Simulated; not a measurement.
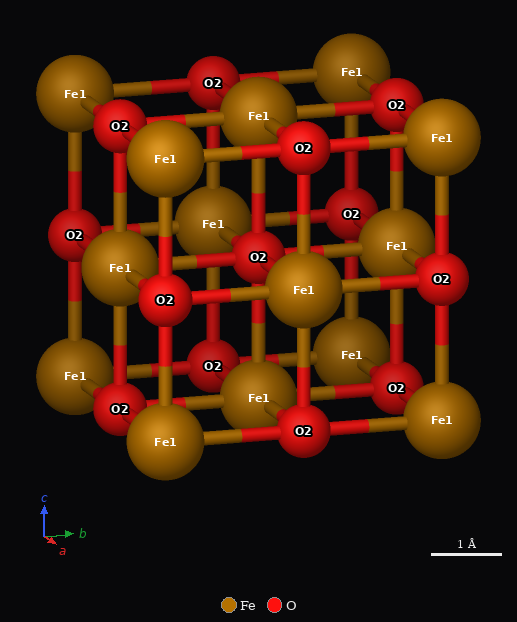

*The structure as given in the input (ball-and-stick view of the cell 4 times as large as that of the calculation, set on its symmetry axes, seen slightly off an axis; atoms are numbered from 1 in the order of the input).*

Near neighbours in the crystal (not all of them lie inside the picture): Fe has 6 O at 2.11 Å; O has 6 Fe at 2.11 Å.

Geometry relaxation of FeO (part 1 of 2)

The run: geometry relaxation of FeO (2 atoms in the cell). Method and program: DFT PBEsol, scalar-relativistic, plane waves, PAW, spin-polarised.

The structure derives from an entry of the Crystallography Open Database. It belongs to a series of runs on one base structure; here: the second end member. Figures and captions count atoms from 1; the log counts them from 0 in places.

**Input file**
```yaml
crystal:
  lattice:
    - [0.0, 2.1068174457, 2.1068174457]
    - [2.1068174457, 0.0, 2.1068174457]
    - [2.1068174457, 2.1068174457, 0.0]
  atoms:
    - { symbol: Fe, position: [0.0, 0.0, 0.0], spin: 3.75 }
    - { symbol: O, position: [0.5, 0.5, 0.5], spin: 0.37 }
basis:
  ecutwfc: 420
kpoints:
  mp_grid: { grid: [18, 18, 18] }
hamiltonian:
  xc: pbesol
scf:
  occupations: { method: gaussian, width: 0.1 }
output:
  forces: true
  stress: true
  eigenvalues: true
  populations: true
  write_density: true
  write_potential: true
  elf: true
  volumetric_format: npy
magnetization:
  spin_polarized: true
relax:
  adjacent_minimum: "off"
  f_tol: 0.005
  max_steps: 80
  cell: { stress_tol: 0.05 }
```

Hardware: 2 threads of Intel Xeon @ 2.50GHz (Skylake/Cascade Lake), 192 GiB of memory available, shared host.

Run as:
```bash
dft run input.yaml --threads 2 --pin off --max-ram 5120MiB --backend cpu --events-out ev --progress --plain --runs-dir out
```

**The program's output**
```
Engine: dft, x86_64-unknown-linux-gnu
Pseudopotentials: kind: paw
Pseudopotential: Fe, paw, valence charge 16, recommended cutoff 420 eV (normal), Fe.paw
Pseudopotential: O, paw, valence charge 6, recommended cutoff 420 eV (normal), O.paw
Functional definition: PBEsol
  exchange = pbesol_x
  correlation = pbesol_c
Crystal: 2 atoms, lattice volume = 18.703 Å³
Basis set: ecut = 420 eV, 339 PW (Γ), exchange–correlation on 40×40×40 points (8 copies of the dense FFT grid, shifted against one another)
Bands: 18, of which v1, the nominal top of the filled ones, is band 11 counted from 1 (10 counted from 0)
Symmetry: 48 space group operations
Space group: Fm-3m (ITA 225), of the structure as read, at distance tolerance 2.7e-5 Å
Magnetic group: BNS 225.116 (UNI 1618), of the structure as read, at distance tolerance 2.7e-5 Å
k-points: 195 of 5832
Non-local potential: Fe, projectors of the file, l = 0: 3, l = 1: 2, l = 2: 3, l = 3: 1
Non-local potential: O, projectors of the file, l = 0: 2, l = 1: 2, l = 2: 1
PAW form: soft (Blöchl's): semilocal exchange-correlation on the pseudo side does not see the compensation charge
PAW frozen core: Fe, regenerated for the run's functional, and the local potential with it (the file was generated under x = pbe(κ = 0.804, μ = 0.2195149727645171), c = pbe(β = 0.06672455060314922))
PAW frozen core: O, regenerated for the run's functional, and the local potential with it (the file was generated under x = pbe(κ = 0.804, μ = 0.2195149727645171), c = pbe(β = 0.06672455060314922))
PAW one-centre angular grid: Fe, 590 points (default); XC on 64 Gauss nodes
PAW one-centre angular grid: O, 110 points (default); XC on 64 Gauss nodes
Initial density: superposition of atomic densities (chi_scale 0.1, normalization cell, long waves kept (reshape's long-wave potential 0.00 eV rms))
Starting moments: Σ|m| = 4.12 μB on 2 of 2 sites
Initial wavefunctions: pseudopotential atomic-orbital guess
Functional: x = pbesol(κ = 0.804, μ = 0.12345679012345678), c = pbesol(β = 0.046)
SCF iter   1: F=—  HF=-5007.821564 eV  |F-HF|=—  |Δ(HF+E_count)|=         —  Δρ=9.60e-2 (↑9.60e-2 ↓8.32e-2)  dr2=4.80e0  dr2_m=8.04e-2  M=3.741 μB ∫|m|=3.742 μB  β_m=0.30  ethr=3.10e-3  ⟨swp⟩=4.1  Hψ=28128  notcnv=0
Mixer restart at iter 1: flushing history
preconditioner: auto → none  [metal: Δε(μ)=0.005 eV  Ē_g=15.328 eV  σ=0.100 eV  W_gap=0.03  n_scr=8 (ndim 8)  ℏωp=32.1 eV  f_vac=0.000  D(μ)=2.27/eV (n_scr^D=26)  sad-step TF]
SCF iter   2: F=—  HF=-5007.628883 eV  |F-HF|=—  |Δ(HF+E_count)|=   1.93e-1  Δρ=4.32e-2 (↑4.32e-2 ↓3.96e-2)  dr2=1.07e0  dr2_m=3.88e-2  M=3.792 μB ∫|m|=3.794 μB  β_m=0.41  ethr=3.10e-3  ⟨swp⟩=3.1  Hψ=16430  notcnv=0  defer=516
SCF iter   3: F=—  HF=-5008.179905 eV  |F-HF|=—  |Δ(HF+E_count)|=   5.51e-1  Δρ=1.86e-2 (↑1.68e-2 ↓1.86e-2)  dr2=6.35e-2  dr2_m=1.92e-2  M=3.873 μB ∫|m|=3.876 μB  β_m=0.57  ethr=3.10e-3  ⟨swp⟩=2.1  Hψ=12321  notcnv=0  defer=525
SCF iter   4: F=—  HF=-5008.695026 eV  |F-HF|=—  |Δ(HF+E_count)|=         —  Δρ=2.05e-2 (↑9.64e-3 ↓2.05e-2)  dr2=4.23e-2  dr2_m=2.97e-2  M=3.984 μB ∫|m|=3.990 μB  β_m=0.57  ethr=2.88e-4  ⟨swp⟩=2.0  Hψ=14863  notcnv=0  defer=525
Mixer restart at iter 4: flushing history
SCF iter   5: F=—  HF=-5008.808879 eV  |F-HF|=—  |Δ(HF+E_count)|=   1.14e-1  Δρ=1.30e-2 (↑1.30e-2 ↓5.25e-3)  dr2=1.26e-2  dr2_m=1.21e-2  M=3.992 μB ∫|m|=3.999 μB  β_m=0.63  ethr=1.92e-4  ⟨swp⟩=2.6  Hψ=13138  notcnv=0  defer=525
SCF iter   6: F=—  HF=-5008.829024 eV  |F-HF|=—  |Δ(HF+E_count)|=   2.01e-2  Δρ=9.13e-3 (↑3.36e-3 ↓9.13e-3)  dr2=1.96e-2  dr2_m=2.29e-3  M=3.998 μB ∫|m|=4.006 μB  β_m=0.62  ethr=5.71e-5  ⟨swp⟩=2.0  Hψ=16293  notcnv=0  defer=543
SCF iter   7: F=—  HF=-5008.837750 eV  |F-HF|=—  |Δ(HF+E_count)|=   8.73e-3  Δρ=1.08e-3 (↑1.08e-3 ↓5.18e-4)  dr2=1.90e-4  dr2_m=3.53e-5  M=3.999 μB ∫|m|=4.008 μB  β_m=0.63  ethr=5.71e-5  ⟨swp⟩=2.0  Hψ=11972  notcnv=0  defer=540
SCF iter   8: F=—  HF=-5008.837902 eV  |F-HF|=—  |Δ(HF+E_count)|=   1.52e-4  Δρ=2.62e-4 (↑2.62e-4 ↓1.80e-4)  dr2=1.26e-5  dr2_m=2.72e-6  M=3.999 μB ∫|m|=4.008 μB  β_m=0.63  ethr=8.65e-7  ⟨swp⟩=2.1  Hψ=12732  notcnv=0  defer=537
SCF iter   9: F=—  HF=-5008.837914 eV  |F-HF|=—  |Δ(HF+E_count)|=   1.21e-5  Δρ=1.14e-4 (↑1.14e-4 ↓3.51e-5)  dr2=1.14e-6  dr2_m=6.19e-7  M=3.999 μB ∫|m|=4.008 μB  β_m=0.81  ethr=5.73e-8  ⟨swp⟩=2.1  Hψ=8822  notcnv=0  defer=538
SCF iter  10: F=—  HF=-5008.837914 eV  |F-HF|=—  |Δ(HF+E_count)|=   3.84e-7  Δρ=2.27e-5 (↑2.05e-5 ↓2.27e-5)  dr2=2.44e-7  dr2_m=1.45e-8  M=3.999 μB ∫|m|=4.008 μB  β_m=0.85  ethr=5.17e-9  ⟨swp⟩=2.2  Hψ=10250  notcnv=0  defer=538
SCF iter  11: F=—  HF=-5008.837914 eV  |F-HF|=—  |Δ(HF+E_count)|=   1.08e-7  Δρ=2.25e-6 (↑2.25e-6 ↓1.45e-6)  dr2=1.20e-9  dr2_m=3.10e-10  M=3.999 μB ∫|m|=4.008 μB  β_m=0.92  ethr=1.11e-9  ⟨swp⟩=2.0  Hψ=9498  notcnv=0  defer=538
SCF iter  12: F=-5008.837914 eV  HF=-5008.837914 eV  |F-HF|=6.64e-11  |Δ(HF+E_count)|=  9.58e-10  Δρ=3.64e-7 (↑3.64e-7 ↓3.64e-7)  dr2=7.60e-11  dr2_m=4.73e-12  M=3.999 μB ∫|m|=4.008 μB  ethr=5.44e-12  ⟨swp⟩=8.9  Hψ=38852  notcnv=0
SCF 1 converged in 12 iterations: F = -5008.837914 eV  dr2 = 7.60e-11
  greatest PAW one-centre occupation: 1.005 electrons in one spin orbital (limit 2), on the Fe atom at site 0 (counted from 0), in its partial waves of l = 1
relax step   1: F+E_penalty+E_count = -5008.83791363 eV  Δ(F+E_penalty+E_count) = +0.000e0 eV  max|allowed force component| = 5.417e-29 eV/Å  Δτ_max = 0.0000 Å  P = +4.996 GPa  Ω = 18.703 Å³  (12 SCF iters, dr2 threshold 1.00e-7 eV, accepted)
Crystal: 2 atoms, lattice volume = 18.951 Å³
Initial density: handed on by an earlier stage of this run
Starting moments: Σ|m| = 4.12 μB on 2 of 2 sites; this step starts from the density that it was given
Initial wavefunctions: those handed on with the density
iter 1 solved again at ethr=4.77e-7 eV; its pass at ethr=3.10e-3 eV (dr2=1.05e-4 eV) is discarded
SCF iter   1: F=—  HF=-5008.841123 eV  |F-HF|=—  |Δ(HF+E_count)|=         —  Δρ=9.25e-4 (↑4.44e-4 ↓9.25e-4)  dr2=8.61e-5  dr2_m=4.35e-5  M=4.000 μB ∫|m|=4.010 μB  β_m=0.65  ethr=4.77e-7  ⟨swp⟩=2.1  Hψ=38437  notcnv=0
preconditioner: auto → none  [metal: Δε(μ)=0.001 eV  Ē_g=15.594 eV  σ=0.100 eV  W_gap=0.01  n_scr=0 (ndim 8)  ℏωp=31.9 eV  f_vac=0.000  D(μ)=1.18/eV (n_scr^D=14)]
SCF iter   2: F=—  HF=-5008.841838 eV  |F-HF|=—  |Δ(HF+E_count)|=   7.15e-4  Δρ=5.91e-4 (↑5.91e-4 ↓3.92e-4)  dr2=1.25e-4  dr2_m=8.66e-6  M=4.000 μB ∫|m|=4.009 μB  β_m=0.38  ethr=3.92e-7  ⟨swp⟩=2.4  Hψ=11556  notcnv=0
SCF iter   3: F=—  HF=-5008.841854 eV  |F-HF|=—  |Δ(HF+E_count)|=   1.60e-5  Δρ=2.51e-4 (↑2.51e-4 ↓1.76e-4)  dr2=9.74e-6  dr2_m=5.18e-6  M=4.000 μB ∫|m|=4.009 μB  β_m=0.58  ethr=3.92e-7  ⟨swp⟩=2.6  Hψ=10584  notcnv=0
SCF iter   4: F=—  HF=-5008.842152 eV  |F-HF|=—  |Δ(HF+E_count)|=   2.98e-4  Δρ=2.47e-4 (↑1.23e-4 ↓2.47e-4)  dr2=1.02e-5  dr2_m=4.35e-6  M=4.000 μB ∫|m|=4.009 μB  β_m=0.79  ethr=4.43e-8  ⟨swp⟩=2.0  Hψ=10387  notcnv=0
SCF iter   5: F=—  HF=-5008.842216 eV  |F-HF|=—  |Δ(HF+E_count)|=   6.37e-5  Δρ=9.02e-5 (↑9.02e-5 ↓5.08e-5)  dr2=1.74e-6  dr2_m=2.94e-7  M=4.000 μB ∫|m|=4.009 μB  β_m=0.71  ethr=4.43e-8  ⟨swp⟩=2.2  Hψ=10351  notcnv=0
SCF iter   6: F=—  HF=-5008.842219 eV  |F-HF|=—  |Δ(HF+E_count)|=   3.42e-6  Δρ=2.90e-5 (↑2.90e-5 ↓2.42e-5)  dr2=3.69e-7  dr2_m=7.53e-9  M=4.000 μB ∫|m|=4.009 μB  β_m=0.72  ethr=7.92e-9  ⟨swp⟩=2.0  Hψ=11391  notcnv=0
SCF iter   7: F=—  HF=-5008.842220 eV  |F-HF|=—  |Δ(HF+E_count)|=   2.20e-7  Δρ=5.08e-6 (↑5.08e-6 ↓3.03e-6)  dr2=7.80e-9  dr2_m=5.66e-10  M=4.000 μB ∫|m|=4.009 μB  β_m=0.86  ethr=1.68e-9  ⟨swp⟩=2.6  Hψ=10657  notcnv=0
SCF iter   8: F=-5008.842220 eV  HF=-5008.842220 eV  |F-HF|=4.72e-10  |Δ(HF+E_count)|=   5.79e-9  Δρ=1.20e-6 (↑9.95e-7 ↓1.20e-6)  dr2=6.39e-10  dr2_m=2.81e-11  M=4.000 μB ∫|m|=4.009 μB  ethr=3.55e-11  ⟨swp⟩=4.2  Hψ=31538  notcnv=0
SCF 2 converged in 8 iterations: F = -5008.842220 eV  dr2 = 6.39e-10
relax step   2: F+E_penalty+E_count = -5008.84221963 eV  Δ(F+E_penalty+E_count) = -4.306e-3 eV  max|allowed force component| = 7.330e-30 eV/Å  Δτ_max = 0.0000 Å  P = +1.950 GPa  Ω = 18.951 Å³  energy of the carried Pulay correction = -1.052e-3 eV  (8 SCF iters, dr2 threshold 2.00e-7 eV, accepted)
Crystal: 2 atoms, lattice volume = 19.114 Å³
iter 1 solved again at ethr=1.89e-7 eV; its pass at ethr=3.10e-3 eV (dr2=4.16e-5 eV) is discarded
SCF iter   1: F=—  HF=-5008.842113 eV  |F-HF|=—  |Δ(HF+E_count)|=         —  Δρ=6.03e-4 (↑2.95e-4 ↓6.03e-4)  dr2=3.30e-5  dr2_m=2.05e-5  M=4.000 μB ∫|m|=4.010 μB  β_m=0.65  ethr=1.89e-7  ⟨swp⟩=2.4  Hψ=38192  notcnv=0
preconditioner: auto → none  [metal: Δε(μ)=0.006 eV  Ē_g=15.503 eV  σ=0.100 eV  W_gap=0.03  n_scr=0 (ndim 8)  ℏωp=31.8 eV  f_vac=0.000  D(μ)=1.19/eV (n_scr^D=14)]
SCF iter   2: F=—  HF=-5008.842397 eV  |F-HF|=—  |Δ(HF+E_count)|=   2.84e-4  Δρ=3.77e-4 (↑3.77e-4 ↓2.31e-4)  dr2=4.71e-5  dr2_m=4.03e-6  M=4.000 μB ∫|m|=4.010 μB  β_m=0.39  ethr=1.50e-7  ⟨swp⟩=2.5  Hψ=11581  notcnv=0
SCF iter   3: F=—  HF=-5008.842413 eV  |F-HF|=—  |Δ(HF+E_count)|=   1.62e-5  Δρ=1.63e-4 (↑1.63e-4 ↓1.13e-4)  dr2=3.72e-6  dr2_m=2.27e-6  M=4.000 μB ∫|m|=4.010 μB  β_m=0.57  ethr=1.50e-7  ⟨swp⟩=2.7  Hψ=10836  notcnv=0
SCF iter   4: F=—  HF=-5008.842522 eV  |F-HF|=—  |Δ(HF+E_count)|=   1.09e-4  Δρ=1.50e-4 (↑8.04e-5 ↓1.50e-4)  dr2=3.72e-6  dr2_m=1.72e-6  M=4.000 μB ∫|m|=4.010 μB  β_m=0.78  ethr=1.69e-8  ⟨swp⟩=2.4  Hψ=10536  notcnv=0
SCF iter   5: F=—  HF=-5008.842547 eV  |F-HF|=—  |Δ(HF+E_count)|=   2.47e-5  Δρ=5.61e-5 (↑5.61e-5 ↓3.17e-5)  dr2=6.66e-7  dr2_m=1.20e-7  M=4.000 μB ∫|m|=4.010 μB  β_m=0.70  ethr=1.69e-8  ⟨swp⟩=2.2  Hψ=10283  notcnv=0
SCF iter   6: F=—  HF=-5008.842548 eV  |F-HF|=—  |Δ(HF+E_count)|=   1.29e-6  Δρ=1.64e-5 (↑1.64e-5 ↓1.16e-5)  dr2=1.03e-7  dr2_m=2.05e-9  M=4.000 μB ∫|m|=4.010 μB  β_m=0.73  ethr=3.03e-9  ⟨swp⟩=2.0  Hψ=11339  notcnv=0
SCF iter   7: F=-5008.842548 eV  HF=-5008.842548 eV  |F-HF|=3.10e-9  |Δ(HF+E_count)|=   5.00e-8  Δρ=2.90e-6 (↑2.81e-6 ↓2.90e-6)  dr2=4.23e-9  dr2_m=3.66e-10  M=4.000 μB ∫|m|=4.010 μB  ethr=4.70e-10  ⟨swp⟩=5.0  Hψ=35918  notcnv=0
SCF 3 converged in 7 iterations: F = -5008.842548 eV  dr2 = 4.23e-9
relax step   3: F+E_penalty+E_count = -5008.84254814 eV  Δ(F+E_penalty+E_count) = -3.285e-4 eV  max|allowed force component| = 3.155e-30 eV/Å  Δτ_max = 0.0000 Å  P = +0.054 GPa  Ω = 19.114 Å³  energy of the carried Pulay correction = -1.733e-3 eV  (7 SCF iters, dr2 threshold 2.00e-7 eV, accepted)
Crystal: 2 atoms, lattice volume = 19.118 Å³
iter 1 solved again at ethr=1.62e-10 eV; its pass at ethr=3.10e-3 eV (dr2=3.57e-8 eV) is discarded
SCF iter   1: F=—  HF=-5008.842529 eV  |F-HF|=—  |Δ(HF+E_count)|=         —  Δρ=1.70e-5 (↑8.87e-6 ↓1.70e-5)  dr2=2.94e-8  dr2_m=1.44e-8  M=4.000 μB ∫|m|=4.010 μB  β_m=0.65  ethr=1.62e-10  ⟨swp⟩=2.4  Hψ=37503  notcnv=0
preconditioner: auto → none  [metal: Δε(μ)=0.005 eV  Ē_g=15.492 eV  σ=0.100 eV  W_gap=0.03  n_scr=0 (ndim 8)  ℏωp=31.8 eV  f_vac=0.000  D(μ)=1.18/eV (n_scr^D=14)]
SCF iter   2: F=—  HF=-5008.842529 eV  |F-HF|=—  |Δ(HF+E_count)|=   1.96e-7  Δρ=1.13e-5 (↑1.13e-5 ↓6.99e-6)  dr2=4.19e-8  dr2_m=3.59e-9  M=4.000 μB ∫|m|=4.010 μB  β_m=0.30  ethr=1.33e-10  ⟨swp⟩=2.0  Hψ=11223  notcnv=0
SCF iter   3: F=—  HF=-5008.842529 eV  |F-HF|=—  |Δ(HF+E_count)|=   1.15e-8  Δρ=5.50e-6 (↑5.50e-6 ↓3.72e-6)  dr2=3.33e-9  dr2_m=2.71e-9  M=4.000 μB ∫|m|=4.010 μB  β_m=0.54  ethr=1.33e-10  ⟨swp⟩=2.4  Hψ=9921  notcnv=0
SCF iter   4: F=—  HF=-5008.842529 eV  |F-HF|=—  |Δ(HF+E_count)|=   1.04e-7  Δρ=4.62e-6 (↑2.25e-6 ↓4.62e-6)  dr2=3.31e-9  dr2_m=1.59e-9  M=4.000 μB ∫|m|=4.010 μB  β_m=0.77  ethr=1.52e-11  ⟨swp⟩=2.0  Hψ=10996  notcnv=0
SCF iter   5: F=-5008.842529 eV  HF=-5008.842529 eV  |F-HF|=3.59e-9  |Δ(HF+E_count)|=   2.22e-8  Δρ=3.83e-6 (↑3.13e-6 ↓3.83e-6)  dr2=4.34e-9  dr2_m=8.52e-10  M=4.000 μB ∫|m|=4.010 μB  ethr=1.51e-11  ⟨swp⟩=4.1  Hψ=31160  notcnv=0
SCF 4 converged in 5 iterations: F = -5008.842529 eV  dr2 = 4.34e-9
relax step   4: F+E_penalty+E_count = -5008.84252932 eV  Δ(F+E_penalty+E_count) = +1.882e-5 eV  max|allowed force component| = 7.691e-30 eV/Å  Δτ_max = 0.0000 Å  P = +0.001 GPa  Ω = 19.118 Å³  energy of the carried Pulay correction = -1.752e-3 eV  (5 SCF iters, dr2 threshold 7.41e-9 eV, accepted)
Basis set: ecut = 420 eV, 339 PW (Γ), exchange–correlation on 48×48×48 points (8 copies of the dense FFT grid, shifted against one another)
Initial wavefunctions: pseudopotential atomic-orbital guess (no wavefunctions were taken with the density)
iter 1 solved again at ethr=4.56e-8 eV; its pass at ethr=3.10e-3 eV (dr2=1.00e-5 eV) is discarded
SCF iter   1: F=—  HF=-5008.844187 eV  |F-HF|=—  |Δ(HF+E_count)|=         —  Δρ=5.64e-4 (↑5.64e-4 ↓3.15e-4)  dr2=8.31e-6  dr2_m=4.18e-6  M=4.000 μB ∫|m|=4.009 μB  β_m=0.65  ethr=4.56e-8  ⟨swp⟩=3.0  Hψ=48981  notcnv=0
preconditioner: auto → none  [metal: Δε(μ)=0.004 eV  Ē_g=15.493 eV  σ=0.100 eV  W_gap=0.02  n_scr=0 (ndim 8)  ℏωp=31.8 eV  f_vac=0.000  D(μ)=1.18/eV (n_scr^D=14)]
SCF iter   2: F=—  HF=-5008.844476 eV  |F-HF|=—  |Δ(HF+E_count)|=   2.89e-4  Δρ=2.19e-4 (↑2.19e-4 ↓1.39e-4)  dr2=6.22e-6  dr2_m=5.20e-7  M=4.000 μB ∫|m|=4.009 μB  β_m=0.42  ethr=3.78e-8  ⟨swp⟩=2.0  Hψ=9689  notcnv=0
SCF iter   3: F=—  HF=-5008.844488 eV  |F-HF|=—  |Δ(HF+E_count)|=   1.17e-5  Δρ=1.70e-4 (↑1.70e-4 ↓9.25e-5)  dr2=5.45e-7  dr2_m=3.88e-7  M=4.000 μB ∫|m|=4.009 μB  β_m=0.62  ethr=2.83e-8  ⟨swp⟩=2.1  Hψ=9232  notcnv=0
SCF iter   4: F=—  HF=-5008.844520 eV  |F-HF|=—  |Δ(HF+E_count)|=   3.20e-5  Δρ=1.70e-5 (↑1.70e-5 ↓1.43e-5)  dr2=9.58e-8  dr2_m=2.27e-9  M=4.000 μB ∫|m|=4.009 μB  β_m=0.54  ethr=2.48e-9  ⟨swp⟩=2.0  Hψ=9748  notcnv=0
SCF iter   5: F=—  HF=-5008.844520 eV  |F-HF|=—  |Δ(HF+E_count)|=   9.10e-8  Δρ=5.37e-6 (↑5.37e-6 ↓2.93e-6)  dr2=4.90e-9  dr2_m=1.11e-9  M=4.000 μB ∫|m|=4.009 μB  β_m=0.68  ethr=4.35e-10  ⟨swp⟩=2.7  Hψ=10802  notcnv=0
SCF iter   6: F=—  HF=-5008.844520 eV  |F-HF|=—  |Δ(HF+E_count)|=   1.48e-8  Δρ=9.74e-7 (↑9.58e-7 ↓9.74e-7)  dr2=6.10e-10  dr2_m=3.21e-11  M=4.000 μB ∫|m|=4.009 μB  β_m=0.73  ethr=2.23e-11  ⟨swp⟩=2.5  Hψ=10311  notcnv=0
SCF iter   7: F=—  HF=-5008.844522 eV  |F-HF|=—  |Δ(HF+E_count)|=   1.69e-6  Δρ=1.80e-7 (↑1.80e-7 ↓7.71e-8)  dr2=3.97e-12  dr2_m=1.50e-12  M=4.000 μB ∫|m|=4.009 μB  β_m=0.87  ethr=2.77e-12  ⟨swp⟩=2.0  Hψ=9770  notcnv=0
SCF iter   8: F=-5008.844522 eV  HF=-5008.844522 eV  |F-HF|=1.09e-11  |Δ(HF+E_count)|=  3.00e-11  Δρ=2.04e-7 (↑1.25e-7 ↓2.04e-7)  dr2=1.23e-11  dr2_m=8.65e-13  M=4.000 μB ∫|m|=4.009 μB  ethr=1.00e-12  ⟨swp⟩=3.1  Hψ=24162  notcnv=0
SCF 5 converged in 8 iterations: F = -5008.844522 eV  dr2 = 1.23e-11
relax step   5: F+E_penalty+E_count = -5008.84452176 eV  Δ(F+E_penalty+E_count) = -1.992e-3 eV  max|allowed force component| = 5.785e-30 eV/Å  Δτ_max = 0.0000 Å  P = +0.168 GPa  Ω = 19.118 Å³  stress off target by 1.68e-1 GPa  SCF on the basis re-selected at this cell (its energy is not comparable with the rows above)  (8 SCF iters)
basis re-selected at this cell: Δ(F+E_penalty+E_count) = -1.992e-3 eV, ΔP = +0.167 GPa vs the last step (what re-selecting the basis moved, of the pressure what is left beyond the Pulay correction that the steps carried, after the strain that the cell walked since its last selection, with what the two solves' SCF thresholds leave and, on support functions, any second-order correction that the steps lacked; it is no measure of the basis error at this ecutwfc). The dense FFT grid was sized anew with the basis: this SCF ran on 24×24×24 points, the steps before it on 20×20×20, so part of this shift can come from that change (see relax.cell in the input reference). This SCF's stress stands 1.68e-1 GPa from its target on what of the cell is left free (relax.cell.stress_tol is 5.00e-2 GPa) and its largest allowed force component is 5.78e-30 eV/Å (relax.f_tol is 5.00e-3 eV/Å): not within both, so this SCF does not close the relaxation
Crystal: 2 atoms, lattice volume = 19.133 Å³
iter 1 solved again at ethr=1.13e-9 eV; its pass at ethr=3.10e-3 eV (dr2=2.49e-7 eV) is discarded
```

Run time: the PBEsol cell relaxation behind this (2 atoms in its input) took 59 s of wall time on 2 threads of Intel Xeon Platinum 8259CL (Skylake/Cascade Lake). The machine was shared, so the time is rough. The program was a development build.
